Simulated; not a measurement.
# Li_i (6-fold void) in Li6MgBr8 (Fm-3m), charge +1

One charge state (+1) of a self-interstitial in Li6MgBr8 (Fm-3m), run in a cell of 60 host atoms with 1 Li put in.

Calculated with an electronic-structure code; plane-wave PAW DFT, PBEsol; relaxation and single points of a defect supercell at fixed charge in a uniform background.

## (1) Set-up

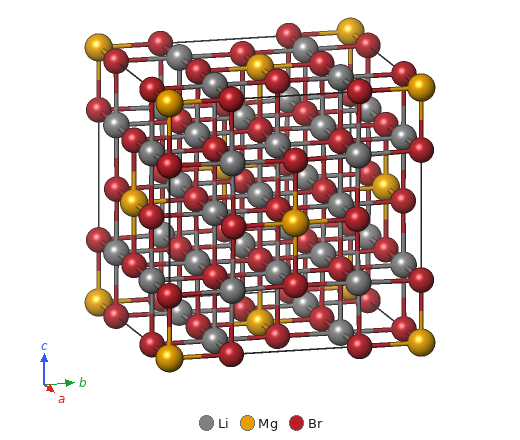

The starting structure, seen slightly off an axis (lithium grey, magnesium orange, bromine red). Some periodic images of atoms are drawn too.

The cell holds 61 atoms: 25 Li, 4 Mg and 32 Br. Cell: a = 10.847 Å, b = 10.847 Å, c = 10.847 Å, α = 90.0°, β = 90.0°, γ = 90.0°. It derives from Li6MgBr8 (space group Fm-3m). Nearest the centre at fractional (0.500, 0.500, 0.500): Li61 at 0.00 Å, Br60 at 2.77 Å, Br44 at 2.77 Å, Br52 at 2.77 Å, Br39 at 2.77 Å, Br46 at 2.77 Å, Br56 at 2.77 Å, Li16 at 3.84 Å. The cell carries charge +1.

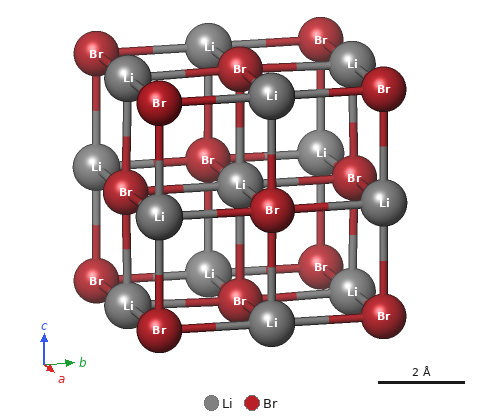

The atoms within 5 Å of the centre.

Screening for the image-charge correction: ε∞ = 3.52, ε0 = 11.03, from a response run on this crystal (DFPT, PBEsol) at that run's own cell.

The cell's shortest repeat is 10.8 Å.

## (2) Relaxation, PBEsol

Each atom starts 0.05 Å or so off its site in a random direction: a symmetric start keeps its symmetry, and would miss off-centre moves and Jahn–Teller distortions. Forces are taken at one point at (¼, ¼, ¼). The cell holds 1 electron fewer than the neutral one, with a uniform background that keeps it neutral on the whole.

Input file qp1.relax/input.yaml:

```yaml
crystal:
  lattice:
    - [10.84714592, 0.0, 0.0]
    - [0.0, 10.84714592, 0.0]
    - [0.0, 0.0, 10.84714592]
  atoms:
    - { symbol: Li, position: [0.25, 0.0, 0.25] }
    - { symbol: Li, position: [0.25, 0.5, 0.75] }
    - { symbol: Li, position: [0.75, 0.0, 0.75] }
    - { symbol: Li, position: [0.75, 0.5, 0.25] }
    - { symbol: Li, position: [0.0, 0.25, 0.25] }
    - { symbol: Li, position: [0.0, 0.75, 0.75] }
    - { symbol: Li, position: [0.5, 0.25, 0.75] }
    - { symbol: Li, position: [0.5, 0.75, 0.25] }
    - { symbol: Li, position: [0.0, 0.25, 0.75] }
    - { symbol: Li, position: [0.0, 0.75, 0.25] }
    - { symbol: Li, position: [0.5, 0.25, 0.25] }
    - { symbol: Li, position: [0.5, 0.75, 0.75] }
    - { symbol: Li, position: [0.25, 0.0, 0.75] }
    - { symbol: Li, position: [0.25, 0.5, 0.25] }
    - { symbol: Li, position: [0.75, 0.0, 0.25] }
    - { symbol: Li, position: [0.75, 0.5, 0.75] }
    - { symbol: Li, position: [0.25, 0.25, 0.0] }
    - { symbol: Li, position: [0.25, 0.75, 0.5] }
    - { symbol: Li, position: [0.75, 0.25, 0.5] }
    - { symbol: Li, position: [0.75, 0.75, 0.0] }
    - { symbol: Li, position: [0.25, 0.25, 0.5] }
    - { symbol: Li, position: [0.25, 0.75, 0.0] }
    - { symbol: Li, position: [0.75, 0.25, 0.0] }
    - { symbol: Li, position: [0.75, 0.75, 0.5] }
    - { symbol: Mg, position: [0.0, 0.0, 0.0] }
    - { symbol: Mg, position: [0.0, 0.5, 0.5] }
    - { symbol: Mg, position: [0.5, 0.0, 0.5] }
    - { symbol: Mg, position: [0.5, 0.5, 0.0] }
    - { symbol: Br, position: [0.25, 0.25, 0.25] }
    - { symbol: Br, position: [0.25, 0.75, 0.75] }
    - { symbol: Br, position: [0.75, 0.25, 0.75] }
    - { symbol: Br, position: [0.75, 0.75, 0.25] }
    - { symbol: Br, position: [0.25, 0.25, 0.75] }
    - { symbol: Br, position: [0.25, 0.75, 0.25] }
    - { symbol: Br, position: [0.75, 0.25, 0.25] }
    - { symbol: Br, position: [0.75, 0.75, 0.75] }
    - { symbol: Br, position: [0.0, 0.24494824, 0.0] }
    - { symbol: Br, position: [0.0, 0.74494824, 0.5] }
    - { symbol: Br, position: [0.5, 0.24494824, 0.5] }
    - { symbol: Br, position: [0.5, 0.74494824, 0.0] }
    - { symbol: Br, position: [0.25505176, 0.0, 0.5] }
    - { symbol: Br, position: [0.25505176, 0.5, 0.0] }
    - { symbol: Br, position: [0.75505176, 0.0, 0.0] }
    - { symbol: Br, position: [0.75505176, 0.5, 0.5] }
    - { symbol: Br, position: [0.24494824, 0.0, 0.0] }
    - { symbol: Br, position: [0.24494824, 0.5, 0.5] }
    - { symbol: Br, position: [0.74494824, 0.0, 0.5] }
    - { symbol: Br, position: [0.74494824, 0.5, 0.0] }
    - { symbol: Br, position: [0.0, 0.0, 0.75505176] }
    - { symbol: Br, position: [0.0, 0.5, 0.25505176] }
    - { symbol: Br, position: [0.5, 0.0, 0.25505176] }
    - { symbol: Br, position: [0.5, 0.5, 0.75505176] }
    - { symbol: Br, position: [0.0, 0.0, 0.24494824] }
    - { symbol: Br, position: [0.0, 0.5, 0.74494824] }
    - { symbol: Br, position: [0.5, 0.0, 0.74494824] }
    - { symbol: Br, position: [0.5, 0.5, 0.24494824] }
    - { symbol: Br, position: [0.0, 0.25505176, 0.5] }
    - { symbol: Br, position: [0.0, 0.75505176, 0.0] }
    - { symbol: Br, position: [0.5, 0.25505176, 0.0] }
    - { symbol: Br, position: [0.5, 0.75505176, 0.5] }
  supercell: [1, 1, 1]
  defects: [{ interstitial: { symbol: Li, position: [0.5, 0.5, 0.5] } }]
total_charge: 1
basis:
  ecutwfc: 420
  xc_grid: 2
hamiltonian:
  xc: pbesol
kpoints:
  mp_grid: { grid: [1, 1, 1], shift: [0.25, 0.25, 0.25] }
scf:
  occupations: { method: fixed }
  max_iter: 100
output:
  forces: true
  charged_corrections: { epsilon: 3.52, static_epsilon: 11.03 }
relax:
  f_tol: 0.02
  max_steps: 80
  random_displacement: { amplitude: 0.05, seed: 7705 }
checkpoint:
  write: "../qp1.relax.run"
  compress: false
  write_wavefunctions: true
  write_every: 100000
```

Launch:

```
$ dft run input.yaml --threads 4 --pin off --max-ram 7536MiB --backend cpu --events-out ev --progress --plain --runs-dir out
```

Numbers of over 12 decimals in the logs are rounded to 6 here.

The log of the run:

```text
[... repeated set-up lines and file paths are left out, and long positions are rounded to six places ...]
Engine: dft, x86_64-unknown-linux-gnu
Pseudopotentials: kind: paw
Pseudopotential: Li, paw, valence charge 3, recommended cutoff 420 eV (normal), Li.paw
Pseudopotential: Mg, paw, valence charge 10, recommended cutoff 420 eV (normal), Mg.paw
Pseudopotential: Br, paw, valence charge 7, recommended cutoff 420 eV (normal), Br.paw
Functional definition: PBEsol
  exchange = pbesol_x
  correlation = pbesol_c
Crystal: 61 atoms, lattice volume = 1276.281 Å³
Basis set: ecut = 420 eV, 24885 PW (Γ), exchange–correlation on 150×150×150 points (8 copies of the dense FFT grid, shifted against one another)
Bands: 230, of which v1, the nominal top of the filled ones, is band 169 counted from 1 (168 counted from 0)
Symmetry: 1 space group operations
k-points: 1
Non-local potential: Li, projectors of the file, l = 0: 3, l = 1: 2, l = 2: 1
Non-local potential: Mg, projectors of the file, l = 0: 3, l = 1: 2, l = 2: 1
Non-local potential: Br, projectors of the file, l = 0: 2, l = 1: 2, l = 2: 2
PAW form: soft (Blöchl's): semilocal exchange-correlation on the pseudo side does not see the compensation charge
PAW frozen core: Mg, regenerated for the run's functional, and the local potential with it (the file was generated under x = pbe(κ = 0.804, μ = 0.219515), c = pbe(β = 0.066725))
PAW frozen core: Br, regenerated for the run's functional, and the local potential with it (the file was generated under x = pbe(κ = 0.804, μ = 0.219515), c = pbe(β = 0.066725))
PAW one-centre angular grid: Li, 110 points (default); XC on 64 Gauss nodes
PAW one-centre angular grid: Mg, 110 points (default); XC on 64 Gauss nodes
PAW one-centre angular grid: Br, 110 points (default); XC on 64 Gauss nodes
Initial density: superposition of atomic densities (neutral atoms scaled as one to the charged cell's electrons: chi_scale 0, normalization atom), corrected by the library's trained network
Initial wavefunctions: pseudopotential atomic-orbital guess
Functional: x = pbesol(κ = 0.804, μ = 0.123457), c = pbesol(β = 0.046)
SCF iter   1: F=—  HF=-100389.075972 eV  |F-HF|=—  |Δ(HF+E_count)|=         —  Δρ=2.45e-3  dr2=1.55e-1  ethr=1.77e-3  ⟨swp⟩=7.0  Hψ=809  notcnv=0  defer=58
preconditioner: auto → Resta (q_TF=auto, 2.186 Å⁻¹)  ε∞=2.9  [insulator: Δε(μ)=4.881 eV  Ē_g=12.105 eV  n_scr=250 (ndim 8)  ℏωp=16.6 eV  f_vac=0.006  ε∞_Penn≈2.9]
SCF iter   2: F=—  HF=-100389.025890 eV  |F-HF|=—  |Δ(HF+E_count)|=   5.01e-2  Δρ=1.18e-3  dr2=2.52e-2  ethr=4.57e-5  ⟨swp⟩=4.0  Hψ=361  notcnv=0  defer=59
SCF iter   3: F=—  HF=-100389.017641 eV  |F-HF|=—  |Δ(HF+E_count)|=   8.25e-3  Δρ=3.29e-4  dr2=1.38e-3  ethr=7.46e-6  ⟨swp⟩=3.0  Hψ=443  notcnv=0  defer=59
SCF iter   4: F=—  HF=-100389.016252 eV  |F-HF|=—  |Δ(HF+E_count)|=   1.39e-3  Δρ=6.22e-5  dr2=5.93e-5  ethr=4.09e-7  ⟨swp⟩=2.0  Hψ=401  notcnv=0  defer=59
iter 5 did not close the SCF: its close was put off for the readings that it lacked (scf_convergence_deferred on its scf_iter line)
SCF iter   5: F=-100389.016281 eV  HF=-100389.016277 eV  |F-HF|=4.64e-6  |Δ(HF+E_count)|=   2.48e-5  Δρ=1.43e-5  dr2=4.85e-6  ethr=1.76e-8  ⟨swp⟩=2.0  Hψ=325  notcnv=0  defer=59
SCF iter   6: F=-100389.016283 eV  HF=-100389.016282 eV  |F-HF|=5.03e-7  |Δ(HF+E_count)|=   5.30e-6  Δρ=3.70e-6  dr2=5.13e-7  ethr=1.43e-9  ⟨swp⟩=2.0  Hψ=667  notcnv=0
SCF 1 converged in 6 iterations: F = -100389.016283 eV  dr2 = 5.13e-7
  greatest PAW one-centre occupation: 1.000 electrons in one spin orbital (limit 2), on the Mg atom at site 25 (counted from 0), in its partial waves of l = 0
relax step   1: F+E_penalty+E_count = -100389.01628265 eV  Δ(F+E_penalty+E_count) = +0.000e0 eV  max|allowed force component| = 6.725e-1 eV/Å  Δτ_max = 0.0000 Å  (6 SCF iters, dr2 threshold 1.00e-5 eV, accepted)
[... the SCF cycles and remarks between the steps are left out from here to the last step ...]
relax step   2: F+E_penalty+E_count = -100389.26844862 eV  Δ(F+E_penalty+E_count) = -2.522e-1 eV  max|allowed force component| = 3.649e-1 eV/Å  Δτ_max = 0.1924 Å  (5 SCF iters, dr2 threshold 2.83e-5 eV, accepted)
relax step   3: F+E_penalty+E_count = -100389.45352837 eV  Δ(F+E_penalty+E_count) = -1.851e-1 eV  max|allowed force component| = 1.650e-2 eV/Å  Δτ_max = 0.1167 Å  (5 SCF iters, dr2 threshold 8.32e-6 eV, accepted)
iter 1 solved again at ethr=5.01e-10 eV; its pass at ethr=3.10e-3 eV (dr2=1.69e-6 eV) is discarded
SCF iter   1: F=—  HF=-100389.453524 eV  |F-HF|=—  |Δ(HF+E_count)|=         —  Δρ=1.05e-5  dr2=1.73e-6  ethr=5.01e-10  ⟨swp⟩=1.0  Hψ=568  notcnv=0  defer=59
SCF iter   2: F=—  HF=-100389.453529 eV  |F-HF|=—  |Δ(HF+E_count)|=   5.24e-6  Δρ=5.50e-6  dr2=7.27e-7  ethr=5.01e-10  ⟨swp⟩=2.0  Hψ=343  notcnv=0  defer=59
SCF iter   3: F=—  HF=-100389.453529 eV  |F-HF|=—  |Δ(HF+E_count)|=   1.48e-7  Δρ=3.07e-6  dr2=2.08e-7  ethr=2.15e-10  ⟨swp⟩=2.0  Hψ=249  notcnv=0  defer=59
SCF iter   4: F=-100389.453529 eV  HF=-100389.453529 eV  |F-HF|=2.01e-9  |Δ(HF+E_count)|=   1.05e-7  Δρ=6.72e-7  dr2=1.17e-8  ethr=2.96e-11  ⟨swp⟩=4.0  Hψ=668  notcnv=0
SCF 4 converged in 4 iterations: F = -100389.453529 eV  dr2 = 1.17e-8
relax step   4: F+E_penalty+E_count = -100389.45352903 eV  Δ(F+E_penalty+E_count) = -6.572e-7 eV  max|allowed force component| = 1.647e-2 eV/Å  Δτ_max = 0.0000 Å  (4 SCF iters, accepted)
NSCF: frozen V_eff on 1 k-points
the band table was solved once a step of the walk had ended and its energy, with any forces and stress, was formed, with the checks that follow a solve (1278 applications of the Hamiltonian). They found nothing against the state; [...]
SCF converged after 4 iterations
Free energy (F): -100389.453529 eV
Harris-Foulkes:  -100389.453529 eV  (|F-HF|=2.01e-9)
Internal energy: -100389.453529 eV  (E = F + TS)
E sigma→0 (E₀):  -100389.453529 eV
Fermi energy:    2.418167 eV
--- Per-component energies (eV) ---
  E_band       = -4039.012407
  E_kinetic    = 5132.067319
  E_local      = -17037.104553  (includes V_loc(G=0)·N_el)
  E_nonlocal   = 1814.768432
  E_hartree    = 5333.249785
  E_xc         = -8766.590057
  E_vxc        = -3838.748572  (∫ρ·V_xc dr)
  E_paw        = -72107.034581  (= ΣΔE_a)
  E_vpaw       = -776.494602  (= ΣTr[D̂ρ^β])
  E_aug_tail   = 0.000390  (compensation charges beyond the density's cutoff)
  E_ewald      = -14761.998364
  E_core_change = 3.188100  (= ΣΔE_core)
  E_smearing   = -0.000000  (= −TS)
  E_closure    = -0.000000  (closes the sum)
  E_deformation_potential = 10.891250  (in the stress; not in F)
  Σ components = -100389.453529   (vs F -100389.453529, Δ=0.00e0)
--- Forces (eV/Å), atoms counted from 1 ---
  atom   1  Li    -0.00310904     0.00850254    -0.00639519
  atom   2  Li     0.00876852     0.00396502    -0.00309224
  [... 1 atom left out ...]
  atom   4  Li     0.00517160     0.00628391     0.00346931
  [... 16 atoms left out ...]
  atom  21  Li     0.00121609     0.00201116     0.00192215
  [... 17 atoms left out ...]
  atom  39  Br     0.00691218     0.01267060     0.00213985
  [... 4 atoms left out ...]
  atom  44  Br    -0.00820238    -0.00805816    -0.00377019
  [... 1 atom left out ...]
  atom  46  Br     0.00178652    -0.00987790     0.00111288
  [... 5 atoms left out ...]
  atom  52  Br     0.00368296    -0.00261789    -0.00720654
  [... 3 atoms left out ...]
  atom  56  Br     0.00343066    -0.00221876     0.00852684
  [... 3 atoms left out ...]
  atom  60  Br    -0.00318530    -0.01647089     0.00441046
  atom  61  Li    -0.00660822     0.01270562    -0.00393076
  max |Σ_I F_I| component: 5.34e-5 eV/Å
--- Charged-cell corrections in eV (Makov–Payne, q = +1.000 e, ε = 11.030) ---
  F (periodic)     = -100389.453529  (uncorrected; the corrections below are reported, never added to it)
  E_corr1          = +0.170740  (monopole, q²α_M/2εL)
  F Makov-Payne    = -100389.282789  (F + E_corr1; no measured alignment; for a localised charge, not one spread in a band: unchecked)
  no potential alignment in this run, which stands beside a crystal: run the host's input off dft write-host-input, and read the two finished runs by dft place-levels (neither reads a slab, a wire or a sheet, whose cell leaves a vacuum)
--- Band table (eV) ---
  k-point 0: bands = ["-71.4186", "-71.4176", "-71.4155", "-71.1587", [... 222 left out ...] "11.1605", "11.1656", "11.2132", "11.2273"]
--- Relaxed structure (4 steps of the walk, 4 accepted, 0 SCFs on fresh bases) ---
  F+E_penalty+E_count = -100389.45352903 eV   max|allowed force component| = 1.647e-2 eV/Å
  atoms:
    - { symbol: Li, position: [0.247954, -0.000544, 0.248712] }
    - { symbol: Li, position: [0.244021, 0.500026, 0.754672] }
    [... 1 atom left out ...]
    - { symbol: Li, position: [0.753760, 0.500162, 0.244894] }
    [... 16 atoms left out ...]
    - { symbol: Li, position: [0.244620, 0.245419, 0.499546] }
    [... 17 atoms left out ...]
    - { symbol: Br, position: [0.499386, 0.250714, 0.499881] }
    [... 4 atoms left out ...]
    - { symbol: Br, position: [0.749136, 0.500691, 0.499975] }
    [... 1 atom left out ...]
    - { symbol: Br, position: [0.250540, 0.500964, 0.499946] }
    [... 5 atoms left out ...]
    - { symbol: Br, position: [0.499242, 0.500532, 0.749259] }
    [... 3 atoms left out ...]
    - { symbol: Br, position: [0.499563, 0.500588, 0.250414] }
    [... 3 atoms left out ...]
    - { symbol: Br, position: [0.499820, 0.750003, 0.499730] }
    - { symbol: Li, position: [0.500412, 0.499219, 0.500145] }
```

Wall time 33 s (4 threads of Intel Xeon 6975P-C (Granite Rapids), shared host); peak memory 1.9 GiB; 2 min of CPU time.

Relaxation path:

```csv
step,energy less that of the first step (eV),largest force component (eV/Å)
1,0.0000,0.6725
2,-0.2522,0.3649
3,-0.4372,0.0165
4,-0.4372,0.0165
```

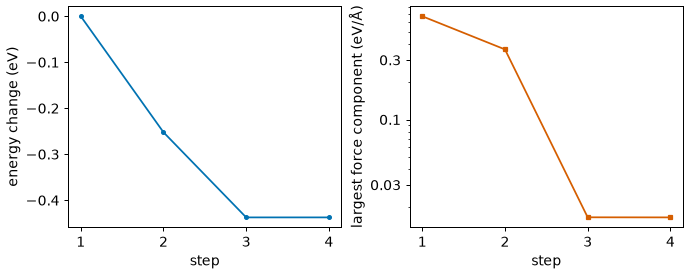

Energy and largest force along the relaxation.

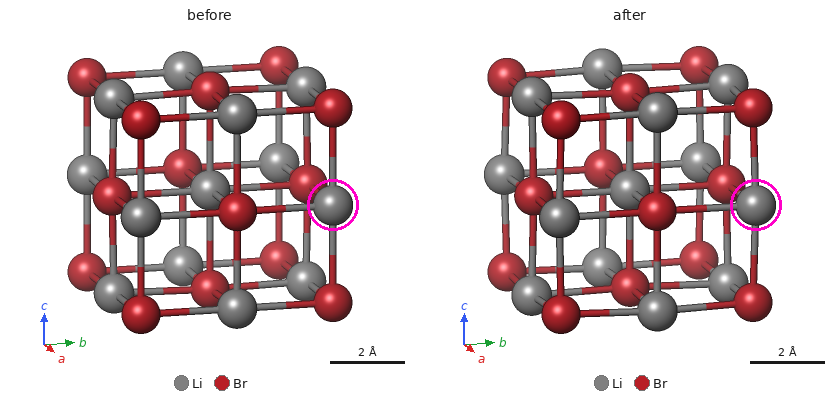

Before and after: the atoms that start within 5 Å of the centre. Li24, which moves most, is ringed if it is among them.

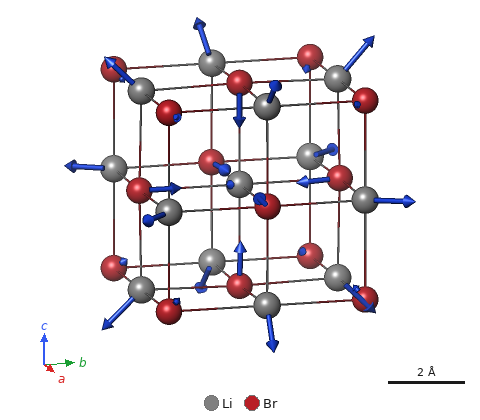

Displacements in the relaxation from the typed sites near the centre, exaggerated, the mean shift taken out; the longest in the cell stands for 0.08 Å.

The atoms that moved most (Å, from the sites as typed, ahead of the random displacement, the mean shift of all atoms taken out):

```csv
atom,dx,dy,dz,length
Li24,0.060,0.055,0.007,0.082
Li2,-0.060,-0.005,0.052,0.079
Li14,-0.055,-0.004,-0.056,0.079
Li12,-0.002,0.053,0.057,0.077
Li11,0.000,-0.056,-0.053,0.077
Li21,-0.053,-0.055,-0.004,0.076
Li8,0.000,0.054,-0.052,0.075
Li18,-0.052,0.054,-0.002,0.075
```

The largest force component ends at 0.0165 eV/Å, within the tolerance of 0.02 eV/Å. The energy fell by 0.44 eV, counted from the randomly displaced start.

Neighbours of Li61 at the end:

```csv
atom,distance (Å)
Br39,2.696
Br44,2.698
Br52,2.702
Br56,2.709
Br46,2.710
Br60,2.720
Li19,3.890
Li7,3.893
Li16,3.897
Li4,3.901
Li11,3.904
Li21,3.909
Li2,3.919
Li24,3.919
Li12,3.920
Li8,3.921
```

[end of part 1 of 2]

[Logs are printed without paths, hosts, clocks, repeated set-up lines and the standing remarks that a program may print on its own settings, such as how far it seeks lower states.]

[Hosts, paths, dates, database ids (printed as entryN), source tags and the programs' standing remarks are cut or masked in the printed files.]

[A defect's name tells the site on which it was built; relaxed atoms can leave that site.]

[For some hosts the program warned that the k-mesh of the response run may be too coarse for force constants and the static dielectric constant; such warnings are not shown here.]
